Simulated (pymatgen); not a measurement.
# X-ray and neutron powder patterns of Rb₂CuCl₄

Rb₂CuCl₄ in the orthorhombic space group Cmce; a = 15.534 Å, b = 7.197 Å and c = 7.187 Å. Both patterns were computed from this one structure by kinematic theory, for X-rays of 0.7749 Å and neutrons of 1.622 Å (nuclear scattering alone). The axis Q = 4π sin θ/λ doesn’t depend on the wavelength, so lines of the same planes stand at the same place.

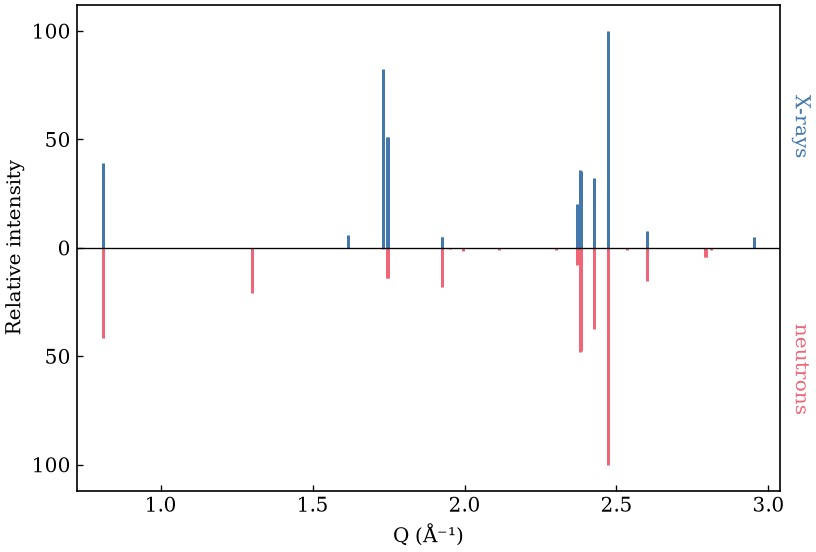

(022), at d = 2.543 Å, is the strongest line with both in the range shown. (311) goes from 82 % with X-rays to 1 % with neutrons. X-rays scatter from electrons, so Rb with 37 of them outweighs Cl with 17, and the atoms' scattering falls off towards high Q. Neutrons scatter from nuclei, without such a fall-off, and with scattering lengths that have nothing to do with the number of electrons: 7.1 fm for Rb, 7.7 fm for Cu and 9.6 fm for Cl. The X-ray pattern was computed with B factors of 0.7 to 0.8 Å², the neutron pattern with the atoms at rest. Both patterns are scaled to their strongest line in the range shown; lines under about 1 % are missing.

Wall times of the underlying runs (pymatgen, Rb2CuCl4), all on 1 thread of Arm Neoverse N1, shared host:

| run | wall time |
| --- | --- |
| X-ray powder pattern | 2.3 s |
| neutron powder pattern | 2.3 s |
